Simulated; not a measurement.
# WSi$_{2}$: single-point calculation (part 1 of 2)

WSi$_{2}$ (slab, 27 atoms in the cell), computed with DFT, r2SCAN, plane waves, PAW, Ueff = 5 eV on W d, no spin polarisation.

The structure derives from an entry of the Crystallography Open Database. Figures and captions count atoms from 1; the log counts them from 0 in places.

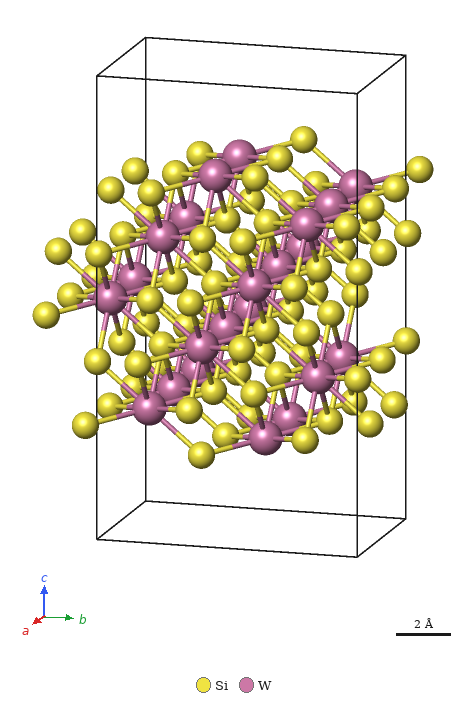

The structure (ball-and-stick view of the 2 × 1 repeat of the cell, with the vacuum cut short, seen slightly off an axis; bonded neighbours outside the cell are drawn too). An atom can appear more than once, as a periodic image.

**The input**
```yaml
crystal:
  lattice:
    - [3.2112931011, 0.0, 0.0]
    - [0.0, 10.107504518, 0.0]
    - [0.0, 0.0, 25.7598740493]
  atoms:
    - { symbol: Si, position: [0.0, 0.4015173321, 0.2911504919] }
    - { symbol: W, position: [0.5, 0.600942023, 0.307480904] }
    - { symbol: Si, position: [0.0, 0.8003667139, 0.3238113161] }
    - { symbol: Si, position: [0.5, 0.0024593551, 0.3392802659] }
    - { symbol: W, position: [0.0, 0.201884046, 0.355610678] }
    - { symbol: Si, position: [0.5, 0.401308737, 0.3719410901] }
    - { symbol: Si, position: [0.0, 0.6034013781, 0.3874100399] }
    - { symbol: W, position: [0.5, 0.802826069, 0.403740452] }
    - { symbol: Si, position: [0.0, 0.00225076, 0.4200708641] }
    - { symbol: Si, position: [0.5, 0.2043434011, 0.4355398139] }
    - { symbol: W, position: [0.0, 0.403768092, 0.451870226] }
    - { symbol: Si, position: [0.5, 0.603192783, 0.4682006381] }
    - { symbol: Si, position: [0.0, 0.8052854241, 0.4836695879] }
    - { symbol: W, position: [0.5, 0.004710115, 0.5] }
    - { symbol: Si, position: [0.0, 0.204134806, 0.5163304121] }
    - { symbol: Si, position: [0.5, 0.4062274471, 0.5317993619] }
    - { symbol: W, position: [0.0, 0.6056521381, 0.548129774] }
    - { symbol: Si, position: [0.5, 0.805076829, 0.5644601861] }
    - { symbol: Si, position: [0.0, 0.0071694701, 0.5799291359] }
    - { symbol: W, position: [0.5, 0.2065941611, 0.596259548] }
    - { symbol: Si, position: [0.0, 0.406018852, 0.6125899601] }
    - { symbol: Si, position: [0.5, 0.6081114931, 0.6280589099] }
    - { symbol: W, position: [0.0, 0.8075361841, 0.644389322] }
    - { symbol: Si, position: [0.5, 0.006960875, 0.6607197341] }
    - { symbol: Si, position: [0.0, 0.2090535161, 0.6761886839] }
    - { symbol: W, position: [0.5, 0.4084782071, 0.692519096] }
    - { symbol: Si, position: [0.0, 0.607902898, 0.7088495081] }
basis:
  ecutwfc: 500
  ecutrho_ratio: 9
kpoints:
  mp_grid: { grid: [11, 4, 1] }
hamiltonian:
  xc: r2scan
  hubbard: { sites: [{ species: W, l: d, u_eff: 5.0 }], double_counting: fll }
scf:
  occupations: { method: gaussian, width: 0.1 }
output:
  forces: true
  eigenvalues: true
  stress: true
efield:
  axis: 3
  dipole_correction: true
  ramp_width: 0.04
```

Hardware: 4 threads of Intel Xeon (Granite Rapids), 64 GiB of memory available, shared host.

Command:
```bash
dft run input.yaml --threads 4 --pin off --max-ram 10240MiB --backend cpu --events-out ev --progress --plain --runs-dir out
```

**Output**
```
Si: projections on atomic orbitals take those of the free atom [Ne] 3s2 3p2, of charge +0.00 (hamiltonian.pseudopotentials.projection_atoms); the dataset's partial waves leave at most 6.1e-8 of an orbital's norm unspanned inside its sphere
W: projections on atomic orbitals take those of the free atom [Kr 4d10 4f14] 5s2 5p6 5d4 6s2, of charge +0.00 (hamiltonian.pseudopotentials.projection_atoms); the dataset's partial waves leave at most 6.5e-5 of an orbital's norm unspanned inside its sphere
Engine: dft, x86_64-unknown-linux-gnu
Pseudopotentials: kind: paw
Pseudopotential: Si, paw, valence charge 4, recommended cutoff 500 eV (meta_gga), Si.paw
Pseudopotential: W, paw, valence charge 14, recommended cutoff 500 eV (meta_gga), W.paw
Functional definition: r2SCAN
  parameter k0 = 0.174
  parameter k1 = 0.065
  parameter a1 = 4.9479
  exchange = r2scan_x(k0 = k0, k1 = k1, a1 = a1)
  correlation = r2scan_c
Crystal: 27 atoms, lattice volume = 836.118 Å³
Basis set: ecut = 500 eV, 21223 PW (Γ), exchange–correlation on 144×480×1152 points (64 copies of the dense FFT grid, shifted against one another)
Bands: 126, of which v1, the nominal top of the filled ones, is band 99 counted from 1 (98 counted from 0)
Symmetry: 2 space group operations
k-points: 18 of 44 (time reversal used)
Non-local potential: Si, projectors of the file, l = 0: 2, l = 1: 2, l = 2: 2
Non-local potential: W, projectors of the file, l = 0: 3, l = 1: 2, l = 2: 2, l = 3: 1
PAW form: soft (Blöchl's): semilocal exchange-correlation on the pseudo side does not see the compensation charge
PAW frozen core: Si, regenerated for the run's functional (the file was generated under x = pbe(κ = 0.804, μ = 0.2195149727645171), c = pbe(β = 0.06672455060314922))
PAW frozen core: W, regenerated for the run's functional (the file was generated under x = pbe(κ = 0.804, μ = 0.2195149727645171), c = pbe(β = 0.06672455060314922))
PAW one-centre angular grid: Si, 302 points (default); XC on 160 Gauss nodes
PAW one-centre angular grid: W, 590 points (default); XC on 160 Gauss nodes
Initial density: superposition of atomic densities (neutral atoms: chi_scale 0, normalization atom)
Initial wavefunctions: pseudopotential atomic-orbital guess
Functional: x = r2scan, c = r2scan; τ floored in thin density (d = 2e-4 eV/Å³)
SCF iter   1: F=—  HF=-105019.333281 eV  |F-HF|=—  |Δ(HF+E_count)|=         —  Δρ=3.34e-2  dr2=3.82e1  dr2_τ=5.18e-1  ethr=3.10e-3  p=0.000 e·Å  D=4.13e-14 V/Å  ΔV_dip=-0.00 eV  dr2_dipole=7.99e-9  V_vac-E_F(+/−)=6.92/6.92 eV  ⟨swp⟩=11.9  Hψ=13932  notcnv=0  defer=9
efield: sawtooth ramp at fractional position 0.9800 (placed from the atoms, in the widest stretch of the axis that holds none; the zero of the levels goes with the place), width 0.0400; the density the first Hamiltonian is built on has a dipole p = 0.000 e·Å; the dipole correction subtracts the counter field D = 4.13e-14 V/Å, which shifts the + side's vacuum level by -0.00 eV against the − side's; the planar-averaged density in the ramp window peaks in size at 2.3e-8 e/Å³
preconditioner: auto → LDOS  [metal: Δε(μ)=0.017 eV  Ē_g=7.581 eV  σ=0.100 eV  W_gap=0.09  n_scr=132 (ndim 8)  ℏωp=14.4 eV  f_vac=0.471  D(μ)=11.75/eV (n_scr^D=56)  β→1.0]
SCF iter   2: F=—  HF=-105022.947231 eV  |F-HF|=—  |Δ(HF+E_count)|=    3.61e0  Δρ=2.11e-2  dr2=1.41e1  dr2_τ=5.44e-1  ethr=3.10e-3  p=0.000 e·Å  D=1.23e-6 V/Å  ΔV_dip=-0.00 eV  dr2_dipole=1.11e-7  V_vac-E_F(+/−)=5.64/5.64 eV  ⟨swp⟩=3.3  Hψ=4497  notcnv=0  defer=342
SCF iter   3: F=—  HF=-105022.819201 eV  |F-HF|=—  |Δ(HF+E_count)|=   1.28e-1  Δρ=1.72e-2  dr2=5.15e0  dr2_τ=8.92e-1  ethr=3.10e-3  p=-0.000 e·Å  D=-1.98e-5 V/Å  ΔV_dip=0.00 eV  dr2_dipole=6.82e-7  V_vac-E_F(+/−)=4.83/4.83 eV  ⟨swp⟩=4.6  Hψ=5714  notcnv=0  defer=336
SCF iter   4: F=—  HF=-105022.157698 eV  |F-HF|=—  |Δ(HF+E_count)|=   6.62e-1  Δρ=5.78e-3  dr2=5.39e-1  dr2_τ=2.84e-2  ethr=2.60e-3  p=-0.000 e·Å  D=-3.56e-6 V/Å  ΔV_dip=0.00 eV  dr2_dipole=5.96e-8  V_vac-E_F(+/−)=4.63/4.63 eV  ⟨swp⟩=3.1  Hψ=3751  notcnv=0  defer=342
SCF iter   5: F=—  HF=-105022.242595 eV  |F-HF|=—  |Δ(HF+E_count)|=   8.49e-2  Δρ=3.87e-3  dr2=2.69e-1  dr2_τ=9.13e-3  ethr=2.72e-4  p=-0.000 e·Å  D=-2.48e-6 V/Å  ΔV_dip=0.00 eV  dr2_dipole=4.33e-8  V_vac-E_F(+/−)=4.58/4.58 eV  ⟨swp⟩=2.6  Hψ=3790  notcnv=0  defer=350
SCF iter   6: F=—  HF=-105022.268107 eV  |F-HF|=—  |Δ(HF+E_count)|=   2.55e-2  Δρ=2.53e-3  dr2=1.14e-1  dr2_τ=4.92e-3  ethr=1.36e-4  p=-0.000 e·Å  D=-8.88e-7 V/Å  ΔV_dip=0.00 eV  dr2_dipole=1.80e-8  V_vac-E_F(+/−)=4.53/4.53 eV  ⟨swp⟩=2.7  Hψ=3638  notcnv=0  defer=350
SCF iter   7: F=—  HF=-105022.281459 eV  |F-HF|=—  |Δ(HF+E_count)|=   1.34e-2  Δρ=1.88e-3  dr2=3.80e-2  dr2_τ=9.08e-4  ethr=5.74e-5  p=0.000 e·Å  D=6.17e-7 V/Å  ΔV_dip=-0.00 eV  dr2_dipole=1.88e-9  V_vac-E_F(+/−)=4.51/4.51 eV  ⟨swp⟩=2.4  Hψ=3343  notcnv=0  defer=350
SCF iter   8: F=—  HF=-105022.300025 eV  |F-HF|=—  |Δ(HF+E_count)|=   1.86e-2  Δρ=1.56e-3  dr2=2.14e-2  dr2_τ=1.08e-3  ethr=1.92e-5  p=-0.000 e·Å  D=-8.41e-8 V/Å  ΔV_dip=0.00 eV  dr2_dipole=6.63e-10  V_vac-E_F(+/−)=4.51/4.51 eV  ⟨swp⟩=2.8  Hψ=3616  notcnv=0  defer=350
SCF iter   9: F=—  HF=-105022.317228 eV  |F-HF|=—  |Δ(HF+E_count)|=   1.72e-2  Δρ=1.10e-3  dr2=1.40e-2  dr2_τ=5.21e-4  ethr=1.08e-5  p=-0.000 e·Å  D=-8.13e-7 V/Å  ΔV_dip=0.00 eV  dr2_dipole=6.46e-9  V_vac-E_F(+/−)=4.49/4.49 eV  ⟨swp⟩=2.9  Hψ=4151  notcnv=0  defer=348
SCF iter  10: F=—  HF=-105022.323232 eV  |F-HF|=—  |Δ(HF+E_count)|=   6.00e-3  Δρ=7.38e-4  dr2=1.62e-2  dr2_τ=2.99e-4  ethr=7.05e-6  p=-0.000 e·Å  D=-6.32e-7 V/Å  ΔV_dip=0.00 eV  dr2_dipole=3.78e-8  V_vac-E_F(+/−)=4.48/4.48 eV  ⟨swp⟩=2.9  Hψ=4032  notcnv=0  defer=348
SCF iter  11: F=—  HF=-105022.323259 eV  |F-HF|=—  |Δ(HF+E_count)|=   2.76e-5  Δρ=4.95e-4  dr2=4.29e-3  dr2_τ=2.02e-4  ethr=7.05e-6  p=-0.000 e·Å  D=-2.31e-7 V/Å  ΔV_dip=0.00 eV  dr2_dipole=3.39e-9  V_vac-E_F(+/−)=4.48/4.48 eV  ⟨swp⟩=2.4  Hψ=3140  notcnv=0  defer=348
SCF iter  12: F=—  HF=-105022.324661 eV  |F-HF|=—  |Δ(HF+E_count)|=   1.40e-3  Δρ=3.43e-4  dr2=2.00e-3  dr2_τ=2.69e-5  ethr=2.17e-6  p=-0.000 e·Å  D=-1.50e-7 V/Å  ΔV_dip=0.00 eV  dr2_dipole=1.28e-9  V_vac-E_F(+/−)=4.47/4.47 eV  ⟨swp⟩=2.7  Hψ=3386  notcnv=0  defer=348
SCF iter  13: F=—  HF=-105022.325626 eV  |F-HF|=—  |Δ(HF+E_count)|=   9.65e-4  Δρ=2.47e-4  dr2=8.92e-4  dr2_τ=2.12e-5  ethr=1.01e-6  p=0.000 e·Å  D=6.72e-7 V/Å  ΔV_dip=-0.00 eV  dr2_dipole=6.57e-9  V_vac-E_F(+/−)=4.46/4.46 eV  ⟨swp⟩=2.5  Hψ=3749  notcnv=0  defer=348
SCF iter  14: F=—  HF=-105022.325990 eV  |F-HF|=—  |Δ(HF+E_count)|=   3.64e-4  Δρ=1.35e-4  dr2=2.09e-4  dr2_τ=9.95e-6  ethr=4.51e-7  p=-0.000 e·Å  D=-7.50e-7 V/Å  ΔV_dip=0.00 eV  dr2_dipole=2.83e-9  V_vac-E_F(+/−)=4.46/4.46 eV  ⟨swp⟩=3.1  Hψ=4009  notcnv=0  defer=348
SCF iter  15: F=—  HF=-105022.326132 eV  |F-HF|=—  |Δ(HF+E_count)|=   1.42e-4  Δρ=8.19e-5  dr2=2.01e-4  dr2_τ=4.16e-6  ethr=1.06e-7  p=0.000 e·Å  D=1.60e-6 V/Å  ΔV_dip=-0.00 eV  dr2_dipole=1.78e-8  V_vac-E_F(+/−)=4.46/4.46 eV  ⟨swp⟩=2.7  Hψ=3846  notcnv=0  defer=348
SCF iter  16: F=—  HF=-105022.326204 eV  |F-HF|=—  |Δ(HF+E_count)|=   7.20e-5  Δρ=6.47e-5  dr2=1.83e-4  dr2_τ=3.41e-6  ethr=1.02e-7  p=-0.000 e·Å  D=-1.94e-6 V/Å  ΔV_dip=0.00 eV  dr2_dipole=3.16e-8  V_vac-E_F(+/−)=4.45/4.45 eV  ⟨swp⟩=2.7  Hψ=3589  notcnv=0  defer=348
SCF iter  17: F=—  HF=-105022.326202 eV  |F-HF|=—  |Δ(HF+E_count)|=   2.17e-6  Δρ=3.35e-5  dr2=1.57e-5  dr2_τ=5.05e-7  ethr=9.24e-8  p=0.000 e·Å  D=2.65e-7 V/Å  ΔV_dip=-0.00 eV  dr2_dipole=1.39e-10  V_vac-E_F(+/−)=4.45/4.45 eV  ⟨swp⟩=2.4  Hψ=2958  notcnv=0  defer=348
SCF iter  18: F=—  HF=-105022.326233 eV  |F-HF|=—  |Δ(HF+E_count)|=   3.09e-5  Δρ=2.08e-5  dr2=4.69e-6  dr2_τ=1.90e-7  ethr=7.94e-9  p=0.000 e·Å  D=3.92e-8 V/Å  ΔV_dip=-0.00 eV  dr2_dipole=6.47e-12  V_vac-E_F(+/−)=4.45/4.45 eV  ⟨swp⟩=3.0  Hψ=4522  notcnv=0  defer=348
SCF iter  19: F=—  HF=-105022.326236 eV  |F-HF|=—  |Δ(HF+E_count)|=   2.80e-6  Δρ=1.44e-5  dr2=4.15e-6  dr2_τ=9.06e-8  ethr=2.37e-9  p=0.000 e·Å  D=6.55e-8 V/Å  ΔV_dip=-0.00 eV  dr2_dipole=7.13e-11  V_vac-E_F(+/−)=4.45/4.45 eV  ⟨swp⟩=2.9  Hψ=3960  notcnv=0  defer=348
SCF iter  20: F=—  HF=-105022.326237 eV  |F-HF|=—  |Δ(HF+E_count)|=   8.84e-7  Δρ=8.86e-6  dr2=1.73e-6  dr2_τ=5.02e-8  ethr=2.10e-9  p=-0.000 e·Å  D=-2.67e-9 V/Å  ΔV_dip=0.00 eV  dr2_dipole=2.58e-12  V_vac-E_F(+/−)=4.45/4.45 eV  ⟨swp⟩=3.0  Hψ=3597  notcnv=0  defer=348
SCF iter  21: F=—  HF=-105022.326237 eV  |F-HF|=—  |Δ(HF+E_count)|=   3.31e-7  Δρ=6.43e-6  dr2=4.63e-7  dr2_τ=2.52e-8  ethr=8.75e-10  p=-0.000 e·Å  D=-3.16e-8 V/Å  ΔV_dip=0.00 eV  dr2_dipole=1.07e-11  V_vac-E_F(+/−)=4.45/4.45 eV  ⟨swp⟩=2.6  Hψ=3303  notcnv=0  defer=348
SCF iter  22: F=—  HF=-105022.326237 eV  |F-HF|=—  |Δ(HF+E_count)|=   4.64e-7  Δρ=3.97e-6  dr2=1.49e-7  dr2_τ=7.60e-9  ethr=2.34e-10  p=0.000 e·Å  D=1.02e-8 V/Å  ΔV_dip=-0.00 eV  dr2_dipole=9.83e-12  V_vac-E_F(+/−)=4.45/4.45 eV  ⟨swp⟩=2.7  Hψ=4061  notcnv=0  defer=348
SCF iter  23: F=—  HF=-105022.326238 eV  |F-HF|=—  |Δ(HF+E_count)|=   1.98e-7  Δρ=2.78e-6  dr2=1.05e-7  dr2_τ=5.36e-9  ethr=5.05e-11  p=0.000 e·Å  D=3.63e-9 V/Å  ΔV_dip=-0.00 eV  dr2_dipole=9.30e-12  V_vac-E_F(+/−)=4.45/4.45 eV  ⟨swp⟩=24.9  Hψ=15982  notcnv=0
SCF iter  24: F=-105022.326238 eV  HF=-105022.326238 eV  |F-HF|=5.34e-8  |Δ(HF+E_count)|=   1.07e-7  Δρ=2.04e-6  dr2=8.68e-8  dr2_τ=5.76e-9  ethr=5.05e-11  p=0.000 e·Å  D=8.65e-9 V/Å  ΔV_dip=-0.00 eV  dr2_dipole=3.48e-12  V_vac-E_F(+/−)=4.45/4.45 eV  ⟨swp⟩=6.6  Hψ=8315  notcnv=0
SCF 1 converged in 24 iterations: F = -105022.326238 eV  dr2 = 8.68e-8
  greatest PAW one-centre occupation: 0.999 electrons in one spin orbital (limit 2), on the W atom at site 25 (counted from 0), in its partial waves of l = 0
```

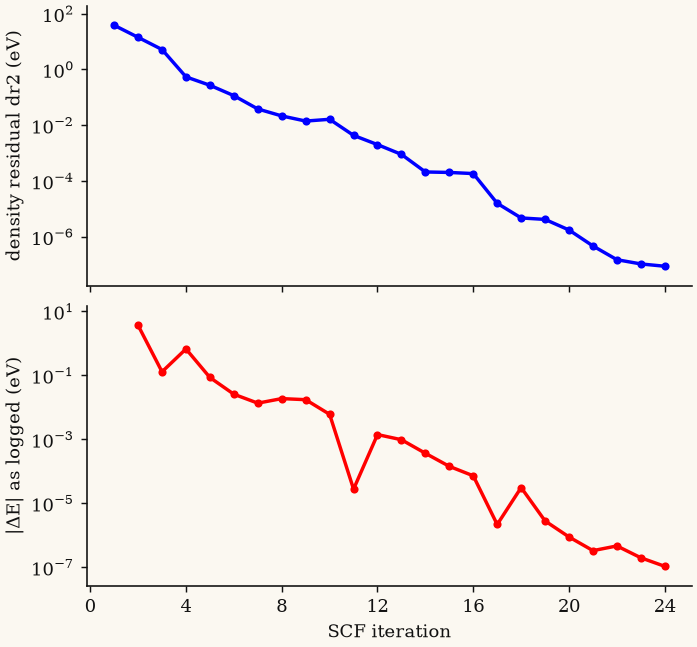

Convergence of the self-consistent field: density residual dr2 and size of the energy change against the SCF iteration. The residual falls almost steadily, with no more than small rises.

```
SCF converged after 24 iterations
Free energy (F): -105022.326238 eV
Harris-Foulkes:  -105022.326238 eV  (|F-HF|=5.34e-8)
Internal energy: -105022.299649 eV  (E = F + TS)
E sigma→0 (E₀):  -105022.312943 eV
Entropy (-TS):   -0.026589 eV (-0.985 meV/atom)
Fermi energy:    4.631107 eV
Dipole field:    D = -0.000001 V/Å  (p = -0.000006 e·Å, saw-weighted, corrected)
Work function:   Φ+ = 4.4549 eV   Φ− = 4.4548 eV
Levels:          The Fermi level and band energies are counted from a zero that moves with the ramp; work functions are not
```

Time and hardware: the run behind this (27 atoms in its input) needed 2.4 min of wall time on 4 threads of Intel Xeon 6975P-C (Granite Rapids). The machine was shared, so the time is rough. The program was a development build.
